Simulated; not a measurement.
# Bands by layer and vacuum level of monolayer T-MoS2, part 3 of 3

Wanted: the bands by layer, the work function or ionisation potential, and valence spectra of monolayer T-MoS2.

DFT, PBE, plane-wave PAW, default files, scalar-relativistic (the session's first sound run).

So far, work function, upper face (eV): step 2 (relaxation) 5.09; step 3 (bands by layer) 5.09.

**4. With RPBE**

This step: DFT, RPBE, plane-wave PAW, default files, scalar-relativistic.

The run is repeated with RPBE on the same cell, to see how much the levels hang on the functional.

Input file input.yaml:

```yaml
crystal:
  lattice:
    - [3.1709999998, 0.0, 0.0]
    - [-1.5854999999, 2.7461665552, 0.0]
    - [0.0, 0.0, 18.0574983333]
  atoms:
    - { symbol: S, position: [0.3333333333, 0.6666666667, 0.5879965869] }
    - { symbol: Mo, position: [0.6666666667, 0.3333333333, 0.5] }
    - { symbol: S, position: [0.0, 0.0, 0.4120034131] }
kpoints:
  mp_grid: { grid: [12, 12, 1] }
scf:
  occupations: { method: fermi_dirac, width: 0.02 }
  n_extra_bands: 8
hamiltonian:
  xc: rpbe
  pseudopotentials: { kind: paw }
output:
  forces: true
  write_potential: true
  volumetric_format: []
  eigenstates:
    kpoints:
      - [0.33333333, 0.33333333, 0.0]
      - [0.31666667, 0.31666667, 0.0]
      - [0.3, 0.3, 0.0]
      - [0.28333333, 0.28333333, 0.0]
      - [0.26666667, 0.26666667, 0.0]
      - [0.25, 0.25, 0.0]
      # [... 40 more points ...]
      - [0.36666667, 0.26666667, 0.0]
      - [0.35, 0.3, 0.0]
    e_range: [-8.0, 6.0]
    unfold:
      supercell_matrix: [[1, 0, 0], [0, 1, 0], [0, 0, 1]]
      layers:
        axis: 3
        edges: [0.193825, 0.436505, 0.45767, 0.54233, 0.563495, 0.806175]
```

On the command line:

```sh
$ dft run input.yaml --threads 2 --pin off --max-ram 4096MiB --backend cpu --events-out ev --progress --plain --runs-dir out
```

Numbers of over 12 decimals in the logs are rounded to 6 here.

Log:

```text
[...]
Crystal: 3 atoms, lattice volume = 157.246 Å³
Basis set: ecut = 420 eV, 3049 PW (Γ), exchange–correlation on 48×48×250 points (8 copies of the dense FFT grid, shifted against one another)
Bands: 21, of which v1, the nominal top of the filled ones, is band 13 counted from 1 (12 counted from 0)
Symmetry: 12 space group operations
[...]
k-points: 19 of 144
[...]
SCF iter   1: F=—  HF=-6775.870218 eV  |F-HF|=—  |Δ(HF+E_count)|=         —  Δρ=3.49e-3  dr2=1.37e-2  ethr=1.77e-3  ⟨swp⟩=9.6  Hψ=2749  notcnv=0  defer=2
[...]
SCF iter   7: F=-6775.869842 eV  HF=-6775.869842 eV  |F-HF|=5.79e-9  |Δ(HF+E_count)|=   1.10e-8  Δρ=1.17e-6  dr2=3.23e-9  ethr=2.06e-10  ⟨swp⟩=10.3  Hψ=2713  notcnv=0
SCF 1 converged in 7 iterations: F = -6775.869842 eV  dr2 = 3.23e-9
[...]
SCF converged after 7 iterations
an eigenvalue changed by more than its tolerance at an iteration that met the thresholds in force, so the SCF went on 1 time: the last check found none over its tolerance
Free energy (F): -6775.869842 eV
[...]
Internal energy: -6775.867383 eV  (E = F + TS)
E sigma→0 (E₀):  -6775.868612 eV
Entropy (-TS):   -0.002459 eV (-0.820 meV/atom)
Fermi energy:    0.524705 eV
[...]
--- Forces (eV/Å), atoms counted from 1 ---
  atom   1  S     -0.00000000     0.00000000     0.27599047
  atom   2  Mo     0.00000000    -0.00000000     0.00000000
  atom   3  S      0.00000000    -0.00000000    -0.27599047
  max |Σ_I F_I| component: 2.31e-18 eV/Å
--- Band table (eV; the first three rows and the last of 19) ---
  k-point 0: bands = [... 9 lower, -2.4859, -0.4553, -0.3796, -0.3796, 0.3271, 0.3271, 3.7180, 3.7180, ... 4 higher]
  k-point 1: bands = [... 9 lower, -2.1399, -1.0509, -0.7722, -0.4618, 0.5583, 0.6995, 3.3678, 3.6617, ... 4 higher]
  k-point 2: bands = [... 9 lower, -2.4382, -1.7001, -1.2387, -0.5919, 0.8145, 1.1177, 2.9090, 3.5990, ... 4 higher]
  k-point 18: bands = [... 9 lower, -3.3911, -3.3911, -3.2402, 0.9959, 0.9959, 1.3940, 3.7599, 3.7599, ... 4 higher]
```

Run time: 5.3 s. Hardware: 2 threads of Arm Neoverse V2, shared host; peak memory 0.41 GiB.

Numbers from this step:

```
free energy               : -6775.8698 eV
energy at zero smearing   : -6775.8686 eV
smearing term TS          : 0.002459 eV
Fermi energy              : 0.5247 eV
work function, upper face : 4.998 eV
work function, lower face : 4.998 eV
```

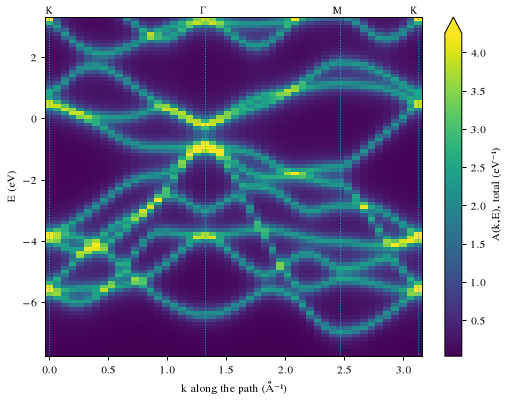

A(k,E), total over k along the path and E. Zero: Fermi level.

Peaks of A(k,E) at the labelled points: for each region the eleven nearest the zero at most, each over 6 % of that point's highest, and the highest may be left out; weight and spread sum the levels within three half widths or 0.3 eV, so near peaks share levels. Peaks of the spectral function, the first 40 of 56 rows:

| point | weight on | E (eV) | A (1/eV) | weight near the peak | rms spread of levels (eV) |
| --- | --- | --- | --- | --- | --- |
| K | total | -5.62 | 5.064 | 3 | 0.097 |
| K | total | -3.9 | 5.43 | 3 | 0.071 |
| K | total | 0.48 | 4.528 | 3 | 0.188 |
| K | total | 0.86 | 2.691 | 3 | 0.188 |
| K | total | 3.24 | 4.265 | 2 | 0 |
| K | top | -5.62 | 1.421 | 0.879 | 0.1 |
| K | top | -3.86 | 1.556 | 0.903 | 0.075 |
| K | top | 0.48 | 0.7 | 0.373 | 0.137 |
| K | top | 3.24 | 0.716 | 0.336 | 0 |
| K | middle | -5.62 | 1.236 | 0.651 | 0.079 |
| K | middle | -3.92 | 1.783 | 0.863 | 0.038 |
| K | middle | 0.48 | 2.782 | 1.956 | 0.193 |
| K | middle | 0.86 | 1.913 | 1.956 | 0.193 |
| K | middle | 3.24 | 2.352 | 1.102 | 0 |
| Γ | total | -6.4 | 2.15 | 1 | 0 |
| Γ | total | -3.82 | 4.33 | 2 | 0 |
| Γ | total | -3.02 | 2.308 | 1 | 0 |
| Γ | total | -0.92 | 6.236 | 3 | 0.036 |
| Γ | total | -0.2 | 4.531 | 2 | 0 |
| Γ | total | 3.2 | 4.325 | 2 | 0 |
| Γ | top | -6.4 | 0.444 | 0.207 | 0 |
| Γ | top | -3.82 | 0.592 | 0.266 | 0 |
| Γ | top | -3.02 | 0.692 | 0.314 | 0 |
| Γ | top | -0.96 | 0.691 | 0.309 | 0.036 |
| Γ | top | -0.2 | 1.698 | 0.785 | 0 |
| Γ | top | 3.2 | 1.34 | 0.62 | 0 |
| Γ | middle | -6.4 | 1.063 | 0.495 | 0 |
| Γ | middle | -3.84 | 2.479 | 1.16 | 0 |
| Γ | middle | -3.02 | 0.464 | 0.169 | 0 |
| Γ | middle | -0.92 | 3.912 | 1.905 | 0.031 |
| Γ | middle | -0.22 | 0.431 | 0.117 | 0 |
| Γ | middle | 3.2 | 1.428 | 0.67 | 0 |
| M | total | -5.24 | 2.513 | 2 | 0.179 |
| M | total | -4.9 | 2.542 | 2 | 0.179 |
| M | total | -4.04 | 2.277 | 1 | 0 |
| M | total | -2.86 | 2.302 | 1 | 0 |
| M | total | -2.14 | 2.393 | 1 | 0 |
| M | total | -1.58 | 2.324 | 1 | 0 |
| M | total | 1.12 | 2.25 | 1 | 0 |
| M | total | 1.82 | 2.261 | 1 | 0 |

From the Fermi level. The planar mean, electrostatic potential by z:

| z (Å) | planar mean, electrostatic potential (eV) |
| --- | --- |
| 0 | 5.00 |
| 1 | 5.00 |
| 2 | 5.00 |
| 3 | 5.00 |
| 4 | 5.00 |
| 5 | 4.97 |
| 6 | 4.43 |
| 7 | -5.26 |
| 8 | -7.08 |
| 9 | -19.5 |
| 10 | -6.82 |
| 11 | -6.08 |
| 12 | 4.34 |
| 13 | 4.97 |
| 14 | 5.00 |
| 15 | 5.00 |
| 16 | 5.00 |
| 17 | 5.00 |

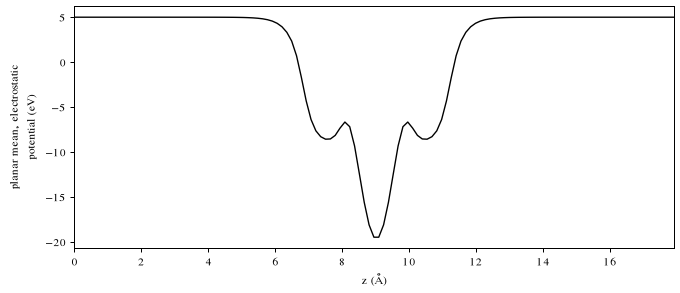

Planar mean, electrostatic potential, plotted against z.

Levels are drawn here with a half width of 0.15 eV, so heights of A(k,E) don't compare between steps with other widths.

Side by side:

| quantity | this run | base run | difference |
| --- | --- | --- | --- |
| work function, upper face (eV) | 4.9983 | 5.0909 | -0.0926 |
| work function, lower face (eV) | 4.9983 | 5.0909 | -0.0926 |

One result that differs is the work function, upper face, 5.00 eV against 5.09 eV.

**5. Outcome**

| Quantity | Value |
| --- | --- |
| work function | 5.09 eV |

**Reading.** The Fermi level of monolayer T-MoS2 lies 5.09 eV below the vacuum. At 1486.7 eV the valence spectrum has its highest listed peaks within 13 eV at 1.1 eV (Mo 4d), 1.9 eV (Mo 4d), 2.8 eV (mixed, Mo 4d leading), 4.0 eV (Mo 4d) and 5.5 eV (Mo 4d), and the deeper S 3s line at 13.2 eV is higher still. The shell named is the one with most of the intensity, cross sections included, not always the one with most states there. In the main run, from 1486.7 eV towards hard X-rays the S 3s share grows by 30 points, as its cross section falls more slowly with photon energy than those of the shells it gains on. With RPBE, the work function moves from 5.09 to 5.00 eV. The run has no spin polarisation and ends without a clear gap; magnetic or distorted states weren't searched for. This polytype is metastable: the H form is the stable one, and the T form distorts to T′ in a doubled cell. The in-plane lattice is the parent's, not this functional's own. Small or evenly spaced maxima in the DOS and spectra can be ripples of the k-mesh.

[Logs are printed without paths, hosts, clocks, repeated set-up lines and the standing remarks that a program may print on its own settings, such as how far it seeks lower states.]

[Hosts, paths, dates, database ids (printed as entryN), source tags and the programs' standing remarks are cut or masked in the printed files.]

[Maps of the electrostatic potential energy from the program leave out the sawtooth potential of an applied field or a dipole correction, so their vacuum need not be flat; work functions include it.]
